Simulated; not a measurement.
# Charge state +1 of H_i (bond centre, by S) in Cs2S (Pnma), part 2 of 2

Wanted: the geometry of H_i (bond centre, by S) at charge +1 in Cs2S (Pnma), and the states that it brings. We take a cell of 48 host atoms with 1 H put in.

Plane-wave PAW DFT, LDA; relaxation and single points of a defect supercell at fixed charge in a uniform background.

So far: Starting point; Relaxation, LDA.

### Step 3. Levels and charges at this geometry

Level of this step: plane-wave PAW DFT, LDA; single point of a charged defect supercell on the structure relaxed with LDA.

This run also reports how far each state near the gap is spread.

Input file qp1.point/input.yaml:

```yaml
crystal:
  checkpoint: "../qp1.relax_smeared.run"
  host: checkpoint
total_charge: 1
basis:
  ecutwfc: 520
  xc_grid: 2
hamiltonian:
  xc: lda
kpoints:
  mp_grid: { grid: [1, 1, 1] }
scf:
  occupations: { method: fermi_dirac, width: 0.01 }
  max_iter: 80
output:
  forces: true
  eigenvalues: true
  charged_corrections:
    epsilon: [4.33, 4.3, 4.49]
    static_epsilon: [10.42, 9.76, 9.45]
    defect_position: [0.256961, 0.48465, 0.477689]
  eigenstates: { localisation: true }
  populations: true
  band_densities: [{ bands: [v1, v1] }, { bands: [c1, c1] }]
  write_density: true
  write_potential: true
  volumetric_format: npy
checkpoint:
  write: "../qp1.point.run"
  compress: false
  write_wavefunctions: false
  write_every: 100000
```

Command:

```
$ dft run input.yaml --threads 4 --pin off --max-ram 7536MiB --backend cpu --events-out ev --progress --plain --runs-dir out
```

Numbers of over 12 decimals in the logs are rounded to 6 here.

The log of the run:

```text
[...]
crystal.checkpoint: the structure is that of <dir>, a `relax` run, at its step 15: its result, under lda at a charge of 1 e; 49 atoms read, 0 with a starting moment; no density is read with it (checkpoint.read); crystal.structure_sha256 for this input is
[...]
Crystal: 49 atoms, lattice volume = 1728.459 Å³
Basis set: ecut = 520 eV, 46561 PW (Γ), exchange–correlation on 216×216×216 points (8 copies of the dense FFT grid, shifted against one another)
Bands: 241, of which v1, the nominal top of the filled ones, is band 192 counted from 1 (191 counted from 0)
Symmetry: 1 space group operations
[...]
k-points: 1
[...]
SCF iter   1: F=—  HF=-190144.743118 eV  |F-HF|=—  |Δ(HF+E_count)|=         —  Δρ=4.58e-3  dr2=5.41e-1  ethr=1.77e-3  ⟨swp⟩=9.0  Hψ=1264  notcnv=0  defer=20
[...]
SCF iter   8: F=-190144.549226 eV  HF=-190144.549226 eV  |F-HF|=2.62e-10  |Δ(HF+E_count)|=   4.21e-8  Δρ=8.12e-7  dr2=1.54e-8  ethr=2.60e-11  ⟨swp⟩=21.0  Hψ=2361  notcnv=0
SCF 1 converged in 8 iterations: F = -190144.549226 eV  dr2 = 1.54e-8
[...]
SCF converged after 8 iterations
Free energy (F): -190144.549226 eV
[...]
Internal energy: -190144.549226 eV  (E = F + TS)
E sigma→0 (E₀):  -190144.549226 eV
Fermi energy:    6.819105 eV
[...]
--- Forces (eV/Å), atoms counted from 1 ---
  atom   1  Cs     0.00037244    -0.00087965     0.00089679
  atom   2  Cs    -0.00048582     0.00042971     0.00017093
  atom   3  Cs     0.00082134    -0.00091164     0.00107174
  [... 6 atoms left out ...]
  atom  10  Cs    -0.00047418    -0.00154333     0.00027114
  [... 1 atom left out ...]
  atom  12  Cs    -0.00026537     0.00059051     0.00008803
  [... 8 atoms left out ...]
  atom  21  Cs    -0.00033475    -0.00001221    -0.00032102
  [... 6 atoms left out ...]
  atom  28  Cs    -0.00020098     0.00065041    -0.00240624
  [... 1 atom left out ...]
  atom  30  Cs    -0.00007947     0.00012128    -0.00165337
  [... 7 atoms left out ...]
  atom  38  S     -0.00067481     0.00023581    -0.00367694
  [... 6 atoms left out ...]
  atom  45  S      0.00088738    -0.00015400    -0.00222390
  [... 3 atoms left out ...]
  atom  49  H      0.00233854     0.00016508     0.00327512
  max |Σ_I F_I| component: 5.74e-6 eV/Å
[...]
F Makov-Payne    = n/a  (the rows are of the electrons' constant alone; dft place-levels tells what screens the charge)
[...]
--- Band table (eV) ---
[...]
--- Löwdin populations: 49 sites ---
  site symbol       q [e]
     0     Cs      8.2163
     1     Cs      8.2219
     2     Cs      8.2163
  [... 6 atoms left out ...]
     9     Cs      8.2195
  [... 1 atom left out ...]
    11     Cs      8.2195
  [... 8 atoms left out ...]
    20     Cs      8.2211
  [... 6 atoms left out ...]
    27     Cs      8.2180
  [... 1 atom left out ...]
    29     Cs      8.2097
  [... 7 atoms left out ...]
    37      S      6.7179
  [... 6 atoms left out ...]
    44      S      7.2099
  [... 3 atoms left out ...]
    48      H      0.9136
  spilling = 0.013017 (of n_electrons = 384.000000)
--- Band densities, each state counted as filled ---
  window                                       electrons  max residual (eV)  cut levels
  bands: [v1, v1]                               2.000000             1.2e-9           0
  bands: [c1, c1]                               2.000000             2.1e-4           0
```

Elapsed: 11 s, on 4 threads of Intel Xeon 6975P-C (Granite Rapids), shared host; peak memory 2.2 GiB.

In the SCF lines HF is the Harris–Foulkes energy and dr2 the Hartree energy of the density residual, in eV; the loop may stop once dr2 is under the threshold and the program's other checks hold. Hψ counts applications of the Hamiltonian.

From eigenstates.tsv, first k-point; energies on the run's zero. The participation number counts the atoms that a state is spread over, of 49; bands count from 0.

| spin | band | energy (eV) | occupation | participation | largest share on | share |
| --- | --- | --- | --- | --- | --- | --- |
| both | 186 | 5.650 | 2.00 | 14.9 | S39 | 0.15 |
| both | 187 | 5.683 | 2.00 | 13.8 | S46 | 0.15 |
| both | 188 | 5.692 | 2.00 | 9.7 | S37 | 0.21 |
| both | 189 | 5.705 | 2.00 | 12.4 | S46 | 0.15 |
| both | 190 | 5.718 | 2.00 | 11.3 | S41 | 0.17 |
| both | 191 | 5.745 | 2.00 | 17.0 | S40 | 0.10 |
| both | 192 | 7.892 | 0.00 | 27.2 | H49 | 0.09 |
| both | 193 | 8.117 | 0.00 | 38.6 | Cs1 | 0.05 |
| both | 194 | 8.554 | 0.00 | 26.2 | S38 | 0.10 |
| both | 195 | 8.727 | 0.00 | 23.8 | Cs6 | 0.11 |
| both | 196 | 8.933 | 0.00 | 31.8 | Cs3 | 0.07 |

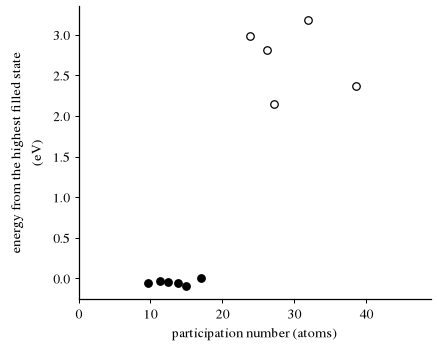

States next to the filling edge at the first k-point: energy against spread. Filled marks are occupied, open marks empty.

Under LDA at the zone centre alone, the highest filled state is spread over 17 of 49 atoms, and the lowest empty one, 2.15 eV above it, is spread over 27 of 49 atoms.

Valence electrons by atom (Löwdin), nearest atoms first, with the excess over far atoms of the same element, which can also hold differences between inequivalent host sites (the log counts sites from 0):

| atom | distance from the centre (Å) | electrons | excess |
| --- | --- | --- | --- |
| S38 | 1.22 | 6.718 | -0.506 |
| H49 | 1.35 | 0.914 | - |
| Cs21 | 2.12 | 8.221 | 0.000 |
| Cs3 | 3.50 | 8.216 | -0.005 |
| Cs1 | 3.51 | 8.216 | -0.005 |
| Cs10 | 3.66 | 8.220 | -0.001 |
| Cs12 | 3.67 | 8.220 | -0.001 |
| S45 | 3.83 | 7.210 | -0.014 |

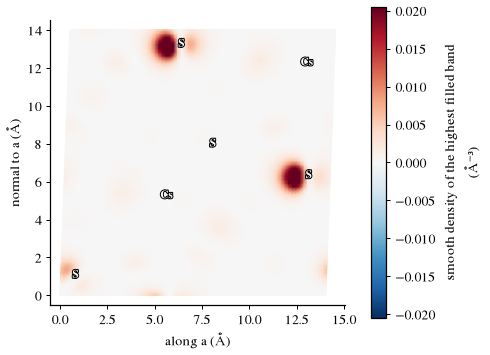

Smooth density of the highest filled band in the ab plane at fractional z = 0.478, through the centre, with atoms of Cs and S within 0.45 Å of it.

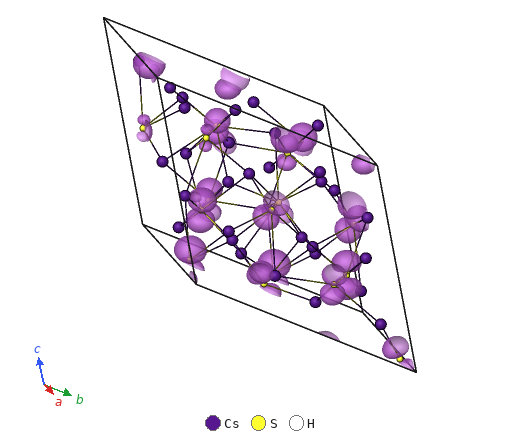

Surface of smooth density of the highest filled band = 0.01 Å⁻³, which holds about 50 % of the integral of its size. H lies hidden behind other atoms in this view.

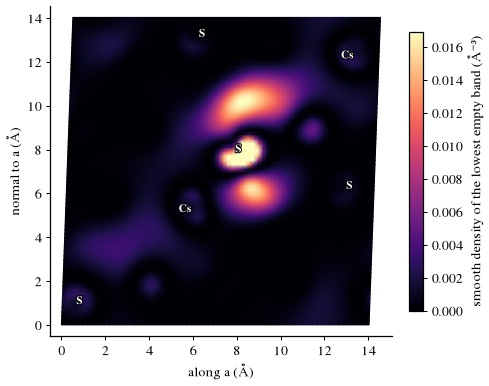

Smooth density of the lowest empty band in the ab plane at fractional z = 0.478, through the centre, with atoms of Cs and S within 0.45 Å of it.

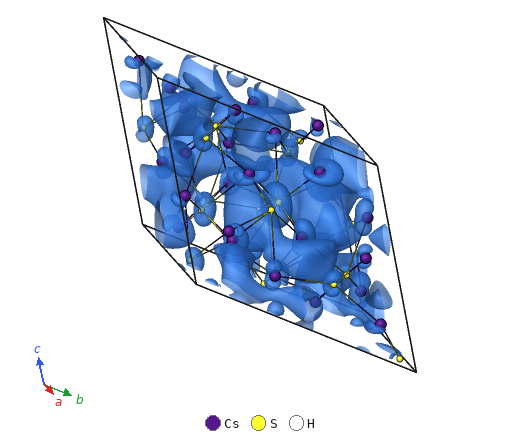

Surface of smooth density of the lowest empty band = 0.0018 Å⁻³, which holds about 70 % of the integral of its size. H lies hidden behind other atoms in this view.

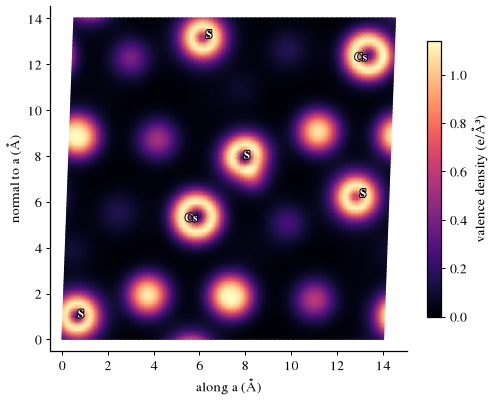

Valence density in the ab plane at fractional z = 0.478, through the centre, with atoms of Cs and S within 0.45 Å of it. It is the smooth field of the valence electrons, not physical close to the nuclei.

From the caveats of place-levels on the LDA run of this state at the zone centre alone, each cut to its opening words:

- charge +1: it parts from the run at its places by a charge that spreads by about 2.9 Å along one vector (1.5 Å or more is wide), by its potential at epsilon [4.33, 4.3, [...]
- charge +1: its only k-point is the zone centre, where a defect's energies can be off by tenths of an eV or more
- charge +1: its displacements don't fall off away from the defect: farther atoms stand 0.058 Å off the host's places

### Step 4. What came out

| Quantity | Value |
| --- | --- |
| charge | +1 |
| total moment | none, the run has no spin polarisation |
| energy gained in the first finished relaxation of this state as set up | 0.91 eV, from the start as set up |
| largest displacement from the places given at the start | 1.35 Å |
| neighbours of H49 | S 1.37, Cs 2.98, Cs 2.98, Cs 3.00, S 3.32, Cs 3.52, Cs 3.58 Å |
| highest filled state at the first k-point | spread over 17 of 49 atoms |
| lowest empty state at the first k-point | 2.15 eV above it, spread over 27 of 49 atoms |

At charge +1 the cell relaxes by 0.91 eV from its start (a figure that depends in part on that start) in its first finished relaxation; after the last one (LDA) atoms stand up to 1.35 Å from the places given at the start; at the first k-point the highest filled state is spread over 17 of 49 atoms and the lowest empty one lies 2.15 eV above it. place-levels (LDA) holds charge +1 at 0 μB. The energy fell by 0.909 eV from the randomly displaced start; against the sites as typed, H49 ends farthest off, by 1.35 Å, once the mean shift is taken out. H49 ends 1.35 Å from where it was put, so the defect's name tells the start alone. Against a neutral run at the same places, place-levels reads the difference in charge as wide (2.91 Å where it is widest against the cell, wide from 1.52 Å); the carrier so read can be that of either run. Limits: sampling at the zone centre alone can move energies of charged and open-shell states by tenths of an eV or more in cells of this size; LDA makes the gap too small and tends to spread out bound carriers; spin–orbit coupling, which can matter with heavy atoms, is left out.

[Logs are printed without paths, hosts, clocks, repeated set-up lines and the standing remarks that a program may print on its own settings, such as how far it seeks lower states.]

[Hosts, paths, dates, database ids (printed as entryN), source tags and the programs' standing remarks are cut or masked in the printed files.]

[A defect's name tells the site on which it was built; relaxed atoms can leave that site.]

[For some hosts the program warned that the k-mesh of the response run may be too coarse for force constants and the static dielectric constant; such warnings are not shown here.]
